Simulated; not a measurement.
# A hole started on one S atom in Ga2S3 (Cc), part 2 of 2

Aim: find out whether an added hole stays on one S atom in Ga2S3 (Cc) by distorting the lattice there, how its energy compares with the band edge, and how the answer depends on the level of theory. The model is a cell of 40 host atoms.

Plane-wave PAW DFT, PBE0 form with 0.159 exact exchange; relaxation of all atoms of a supercell at fixed charge in a uniform background; PAW set soft_1.

So far: The structure; Relaxation with the hole, PBE0 (α = 0.159).

In doubt: the hybrid run may have settled on a false gap or state (step 2), so the values of those runs are not to be relied on; a hybrid run on one k-point (steps 2, 4), which bears on gaps, levels and energies.

## (2) Relaxation with the hole, PBE0 (α = 0.159) (continued)

Relaxation path:

```csv
step,energy less that of the first step (eV),largest force component (eV/Å)
1,0.0000,1.7358
2,-0.5479,0.8647
3,-0.7046,0.1036
4,-0.7244,0.0369
5,-0.7259,0.0126
```

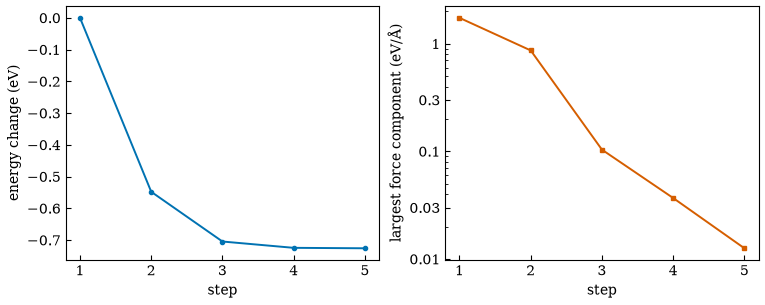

Energy and largest force along the relaxation.

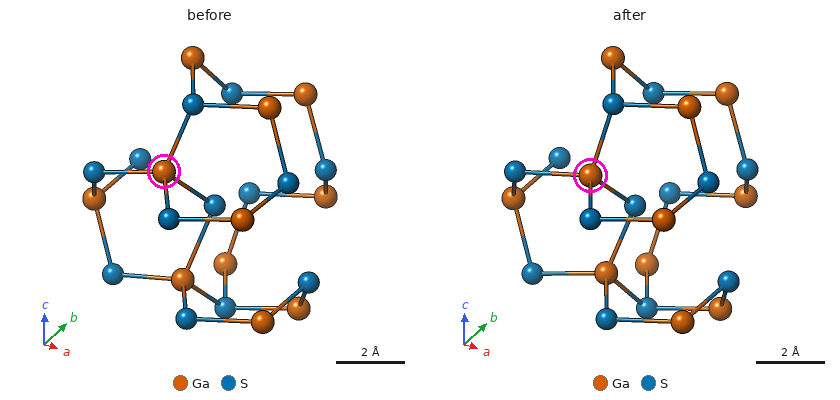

Before and after: the atoms that start within 5 Å of the centre. Ga16, which moves most, is ringed if it is among them.

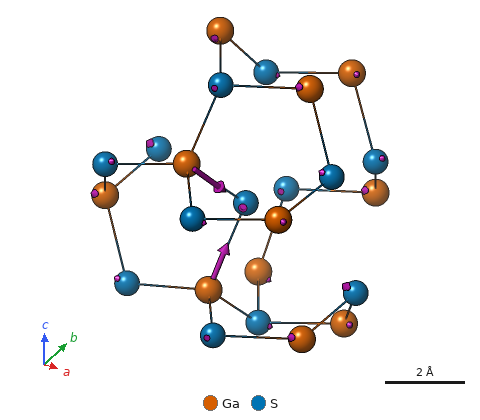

Displacements in the relaxation from the typed sites near the centre, exaggerated; the longest in the cell stands for 0.27 Å.

The atoms that moved most (Å, from the sites as typed, ahead of the random displacement):

```csv
atom,dx,dy,dz,length
Ga16,-0.017,-0.243,0.118,0.271
Ga7,0.188,0.079,0.070,0.216
S39,0.003,0.052,-0.025,0.058
S38,-0.001,0.050,-0.022,0.055
S40,-0.002,0.048,-0.020,0.052
S33,0.001,-0.045,-0.022,0.051
S36,0.000,-0.044,-0.023,0.050
S37,-0.002,0.046,-0.020,0.050
```

The relaxed structure:

```xyz
40
Lattice="-3.6046 6.3942 6.0058 7.5186 0.0000 5.9972 11.1233 6.3942 -0.0086" Properties=species:S:1:pos:R:3 pbc="T T T"
Ga    1.9252    3.6609    2.2613
Ga    7.4839    6.8597    2.2573
Ga    3.8799    6.8598    8.2626
Ga    9.4424   10.0554    8.2574
Ga   11.2458    2.7360    5.2553
Ga   16.8054    5.9327    5.2509
Ga    5.6814    5.9313    5.2604
Ga   11.2446    9.1307    5.2542
Ga    3.7283    0.6361    2.2456
Ga    9.2871    3.8337    2.2435
Ga    5.6848    3.8335    8.2501
Ga   11.2466    7.0307    8.2433
Ga    7.4867    2.5637    5.2474
Ga   13.0484    5.7610    5.2408
Ga    1.9255    5.7613    5.2487
Ga    7.4849    8.9582    5.2466
S    -0.0096    2.6070    2.9501
S     5.5519    5.8036    2.9464
S     1.9481    5.8033    8.9520
S     7.5081    9.0023    8.9475
S     9.3116    3.7896    5.9450
S    14.8730    6.9881    5.9409
S     3.7498    6.9878    5.9489
S     9.3100   10.1843    5.9438
S     7.3936    2.6807    2.9403
S    12.9586    5.8768    2.9339
S     9.3542    5.8763    8.9393
S    14.9141    9.0760    8.9369
S     5.5927    3.7155    5.9434
S    11.1557    6.9152    5.9360
S     0.0321    6.9143    5.9448
S     5.5918   10.1114    5.9422
S     7.4968    0.5075    6.0778
S    13.0555    3.7090    6.0767
S     1.9315    3.7092    6.0860
S     7.4956    6.9031    6.0769
S     3.7351    2.6874    3.0820
S     9.2974    5.8888    3.0753
S     5.6963    5.8908    9.0780
S    11.2531    9.0838    9.0783
```

The moves above count from the input, in which the atoms at the trial site were already displaced.

The atoms nearest to the centre after the run:

```csv
atom,distance (Å)
S36,0.051
Ga16,2.184
Ga7,2.242
S20,3.511
S27,3.559
S39,3.636
S21,3.647
S30,3.665
S38,3.677
S32,3.695
S24,3.714
```

The sizes of the moments in the atoms' spheres add to about 0.7 μB, shared by about 12 atoms in effect: the carrier has spread out.

## (3) The states that it is compared with

Its energy has a meaning only beside the cell without the carrier and the carrier left in the undistorted cell, under the same functional.

Times on 8 threads of Arm Neoverse V2, shared host:

```csv
charge,start,kind,largest moment on one atom (μB),time
0,ideal sites,relaxation,-,81 s
+1,the relaxed neutral cell,"single point, state in doubt",0.07,1.9 min
```

## (4) States in the gap, PBE0 (α = 0.159)

A single point on the relaxed atoms asks for the levels and how far each is spread.

Contents of qp1_M1_trap.hyb/input.yaml:

```yaml
crystal:
  checkpoint: "../qp1_M1_trap.hrelax.run"
  host: checkpoint
total_charge: 1
basis:
  ecutwfc: 420
  xc_grid: 2
hamiltonian:
  xc: { preset: pbe0, exx: 0.159 }
  pseudopotentials: { kind: paw, paw: { folder: soft_1 } }
kpoints:
  mp_grid: { grid: [1, 1, 1] }
magnetization:
  spin_polarized: true
  initial_magnetization: 1
  spin_locking: { lock_magnetization: hard }
scf:
  occupations: { method: fixed }
  max_iter: 80
output:
  forces: true
  charged_corrections:
    epsilon: [[6.16, 0.0, -0.09], [0.0, 6.27, 0.0], [-0.09, 0.0, 6.43]]
    static_epsilon: [[9.44, 0.0, -1.87], [0.0, 9.31, 0.0], [-1.87, 0.0, 12.55]]
    defect_position: [0.55018, 0.466921, 0.536468]
  eigenvalues: true
  eigenstates: { localisation: true }
  populations: true
  efg: {}
  write_density: true
  write_potential: true
  volumetric_format: npy
checkpoint:
  read: "../qp1_M1_trap.hrelax.run"
  write: "../qp1_M1_trap.hyb.run"
  compress: false
  write_wavefunctions: true
  write_every: 100000
```

Run with:

```bash
> dft run input.yaml --threads 8 --pin off --max-ram 17899MiB --backend cpu --events-out ev --progress --plain --runs-dir out
```

Numbers of over 12 decimals in the logs are rounded to 6 here.

The log of the run:

```text
[...]
crystal.checkpoint: the structure is that of <dir>, a `relax` run, at its step 5: its result, under {"exchange":"pbe","correlation":"pbe","exx":{"coeff":0.159,"omega":null}} at a charge of 1 e; 40 atoms read, 1 with a starting moment; [...]
[...]
Crystal: 40 atoms, lattice volume = 853.911 Å³
Basis set: ecut = 420 eV, 16707 PW (Γ), exchange–correlation on 128×144×180 points (8 copies of the dense FFT grid, shifted against one another)
Bands: 216, of which v1, the nominal top of the filled ones, is band 176 counted from 1 (175 counted from 0)
Symmetry: 1 space group operations
[...]
k-points: 1
[...]
Stability of the state it starts from, as read at its close in the collinear treatment: not read, because the functional holds exact exchange (a hybrid, or Hartree-Fock), whose exchange loop this test does not read (fock_operator); its run was given moments
[...]
Frozen-core exchange: fock
[...]
SCF iter   2: F=-82227.102805 eV  HF=-82227.102805 eV  |F-HF|=1.06e-9  |Δ(HF+E_count)|=  8.59e-10  Δρ=4.72e-7 (↑3.44e-7 ↓4.72e-7)  dr2=2.74e-9  dr2_m=7.08e-10  M=1.000 μB ∫|m|=1.213 μB  ethr=2.38e-12  ⟨swp⟩=5.5  Hψ=1129  notcnv=0  defer=1
SCF 1 converged in 2 iterations: F = -82227.102805 eV  dr2 = 2.74e-9
[...]
hybrid outer 1: dexx = +2.363e-9 eV, tail = 7.56e-9 eV
[...]
SCF 2 converged in 4 iterations: F = -82227.102805 eV  dr2 = 7.74e-11
[...]
atom  27  S  V_zz =   -10.646942   η = 0.1152   by run symmetry: allowed
[...]
atom  30  S  V_zz =   -10.638865   η = 0.1157   by run symmetry: allowed
[...]
atom  32  S  V_zz =   -10.654394   η = 0.1168   by run symmetry: allowed
[...]
atom  36  S  V_zz =   -10.791902   η = 0.6904   by run symmetry: allowed
[...]
atom  38  S  V_zz =   -10.819662   η = 0.6866   by run symmetry: allowed
[...]
atom  39  S  V_zz =   -10.796574   η = 0.6893   by run symmetry: allowed
[...]
F Makov-Payne    = n/a  (the rows are of the electrons' constant alone; dft place-levels tells what screens the charge)
[...]
--- Band table (eV) ---
[...]
--- Löwdin populations: 40 sites ---
  site symbol       q [e]    m [muB]
     0     Ga     12.6388    -0.0064
     1     Ga     12.6389    -0.0067
  [... 4 atoms left out ...]
     6     Ga     12.6388    -0.0067
  [... 8 atoms left out ...]
    15     Ga     12.6510    -0.0050
  [... 3 atoms left out ...]
    19      S      6.1128     0.0093
    20      S      6.1126     0.0093
  [... 5 atoms left out ...]
    26      S      6.1104     0.0108
  [... 2 atoms left out ...]
    29      S      6.1105     0.0108
  [... 1 atom left out ...]
    31      S      6.1102     0.0112
  [... 3 atoms left out ...]
    35      S      6.1824     0.1197
  [... 1 atom left out ...]
    37      S      6.1826     0.1191
    38      S      6.1826     0.1197
  [... 1 atom left out ...]
  spilling = 0.004081 (of n_electrons = 351.000000)
[key lines of the parts left out:]
Magnetization: 1.0000 μB (176.0000 up, 175.0000 down)
Free energy (F): -82227.102805 eV
Fermi energy:    4.990069 (↑ 4.908724, ↓ 4.990069) eV
```

Run time: 57 s. Hardware: 8 threads of Arm Neoverse V2, shared host; peak memory 2.1 GiB; 6.8 min of CPU time.

From eigenstates.tsv, first k-point; energies on the run's zero. The participation number counts the atoms that a state is spread over, of 40; bands count from 0.

```csv
spin,band,energy (eV),occupation,participation,largest share on,share
down,169,4.183,1.00,10.0,S38,0.17
down,170,4.417,1.00,28.3,S26,0.04
down,171,4.533,1.00,10.4,S36,0.17
down,172,4.534,1.00,10.4,S39,0.17
down,173,4.549,1.00,25.5,S35,0.06
down,174,4.990,1.00,12.0,S35,0.10
down,175,5.723,0.00,13.3,S36,0.10
down,176,8.147,0.00,39.5,S25,0.03
down,177,8.609,0.00,39.9,S24,0.03
down,178,8.778,0.00,37.3,Ga15,0.04
down,179,8.778,0.00,37.3,Ga12,0.04
up,170,4.263,1.00,11.6,S33,0.15
up,171,4.264,1.00,11.6,S39,0.15
up,172,4.397,1.00,28.3,S26,0.05
up,173,4.473,1.00,26.9,S22,0.05
up,174,4.622,1.00,12.2,S38,0.10
up,175,4.909,1.00,13.9,S35,0.10
up,176,8.135,0.00,39.5,S25,0.03
up,177,8.585,0.00,39.9,S24,0.03
up,178,8.764,0.00,37.0,Ga15,0.04
up,179,8.764,0.00,37.0,Ga12,0.04
up,180,8.872,0.00,39.9,Ga9,0.03
```

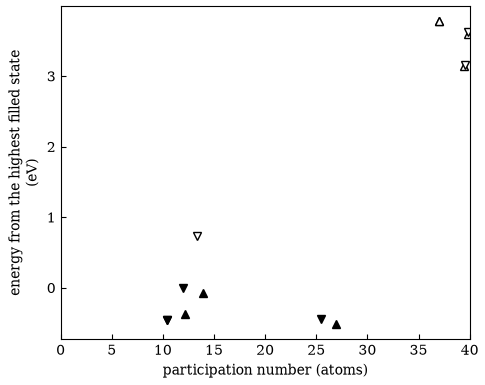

States next to the filling edge at the first k-point: energy against spread. Filled marks are occupied, open marks empty; triangles up and down are the spins.

Under PBE0 form with 0.159 exact exchange at the zone centre alone, the highest filled state is spin down, spread over 12 of 40 atoms, and the lowest empty one, 0.73 eV above it, is spin down, spread over 13 of 40 atoms.

Valence electrons by atom (Löwdin), nearest atoms first, with the excess over far atoms of the same element, which can also hold differences between inequivalent host sites (the log counts sites from 0):

```csv
atom,distance from the centre (Å),electrons,excess
S36,0.05,6.182,0.038
Ga16,2.18,12.651,0.005
Ga7,2.24,12.639,-0.007
S20,3.51,6.113,-0.032
S27,3.56,6.110,-0.034
S39,3.64,6.183,0.038
S21,3.65,6.113,-0.032
S30,3.66,6.111,-0.034
```

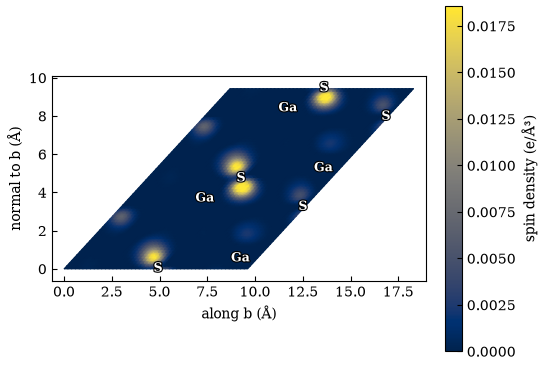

Spin density in the bc plane at fractional x = 0.550, through the centre, with atoms of Ga and S within 0.45 Å of it.

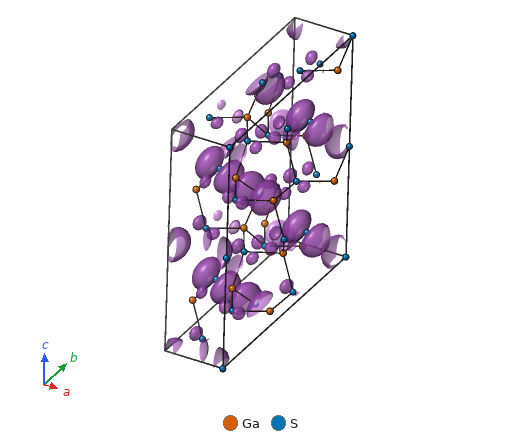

Surface of spin density = 0.0042 e/Å³, which holds about 70 % of the integral of its size. Bonds to atoms that aren't drawn are left out.

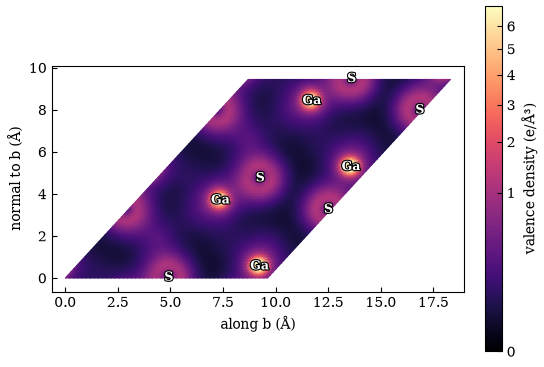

Valence density in the bc plane at fractional x = 0.550, through the centre, with atoms of Ga and S within 0.45 Å of it. It is the smooth field of the valence electrons, not physical close to the nuclei. The colour scale is stretched toward low values.

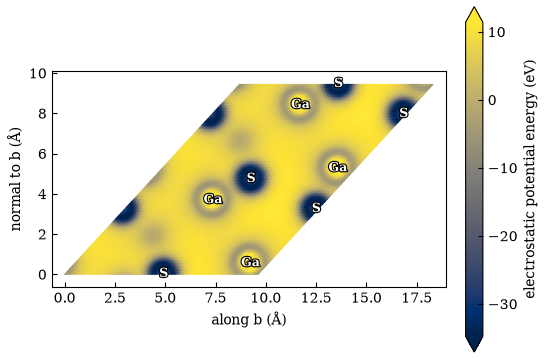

Electrostatic potential energy in the bc plane at fractional x = 0.550, through the centre, with atoms of Ga and S within 0.45 Å of it. With pseudopotentials it is smooth inside the atoms' cores, unlike the true potential.

Uncorrected and at zero smearing, the relaxed cell lies 0.04 eV below the carrier in the undistorted cell.

No level is given here: the program refused to align this charged cell with the host.

## (5) Relaxing again with PBEsol

The relaxed structure is now handed to a plain semilocal functional and relaxed again, to see what is left without exact exchange or U. The start is the structure of PBE0 (α = 0.159), where the carrier had already spread, so this step is a weak test of trapping.

Contents of qp1_M1_trap.semirelax/input.yaml:

```yaml
crystal:
  checkpoint: "../qp1_M1_trap.hrelax.run"
  host: checkpoint
total_charge: 1
basis:
  ecutwfc: 420
  xc_grid: 2
hamiltonian:
  xc: pbesol
  pseudopotentials: { kind: paw, paw: { folder: soft_1 }, xc_functional: pbe }
kpoints:
  mp_grid: { grid: [1, 1, 1] }
magnetization:
  spin_polarized: true
  initial_magnetization: 1
  spin_locking: { lock_magnetization: hard }
scf:
  occupations: { method: fermi_dirac, width: 0.01 }
  max_iter: 80
output:
  forces: true
  charged_corrections:
    epsilon: [[6.16, 0.0, -0.09], [0.0, 6.27, 0.0], [-0.09, 0.0, 6.43]]
    static_epsilon: [[9.44, 0.0, -1.87], [0.0, 9.31, 0.0], [-1.87, 0.0, 12.55]]
    defect_position: [0.55018, 0.466921, 0.536468]
relax:
  f_tol: 0.02
  max_steps: 60
  escape_saddle: false
checkpoint:
  read: "../qp1_M1_trap.hrelax.run"
  write: "../qp1_M1_trap.semirelax.run"
  compress: false
  write_wavefunctions: true
  write_every: 100000
```

Run time: 9.6 s. Hardware: 8 threads; peak memory 1.5 GiB; 69 s of CPU time.

The relaxation took 2 steps and gained 0.00 eV.

From the single point at the end of this step. The sizes of the moments in the atoms' spheres add to about 0.6 μB, shared by about 12 atoms in effect: the carrier has spread out.

No level is given here: the program refused to align this charged cell with the host.

## (6) All levels of theory side by side

```csv
level of theory,atoms,atoms that share the moment,localised,time for the trial state
PBE0 (α = 0.159) †,relaxed,about 12,no,7 min
PBEsol,relaxed,about 12,no,16 s
```

† Here the hybrid relaxation or its single point carries a warning about the state that it reached (a narrow gap in its semilocal warm-up or between frontier levels), so a lower state with the carrier may exist.

## (7) Outcome

- carrier localised (PBEsol): no
- state found, lowest state in doubt (PBE0 (α = 0.159)): spread out

**Reading.** With PBE0 (α = 0.159) the hole did not stay localised from this start: it is shared by about 12 of the 40 atoms in effect. The hybrid relaxation or its single point carries a warning about the state that it reached (a narrow gap in its semilocal warm-up or between frontier levels), so a lower state with the carrier may exist; the numbers describe the state found. It spreads at every relaxed level of theory in the table. Semilocal functionals favour spread carriers, so their answer alone decides nothing. The point with the carrier in the undistorted cell ran without the search for lower states. One trial site was relaxed, so another site or form can lie lower. What this leaves open: sampling at the zone centre alone can move energies of charged and open-shell states by tenths of an eV or more in cells of this size.

[Logs are printed without paths, hosts, clocks, repeated set-up lines and the standing remarks that a program may print on its own settings, such as how far it seeks lower states.]

[Hosts, paths, dates, database ids (printed as entryN), source tags and the programs' standing remarks are cut or masked in the printed files.]

[For some hosts the program warned that the k-mesh of the response run may be too coarse for force constants and the static dielectric constant; such warnings are not shown here.]
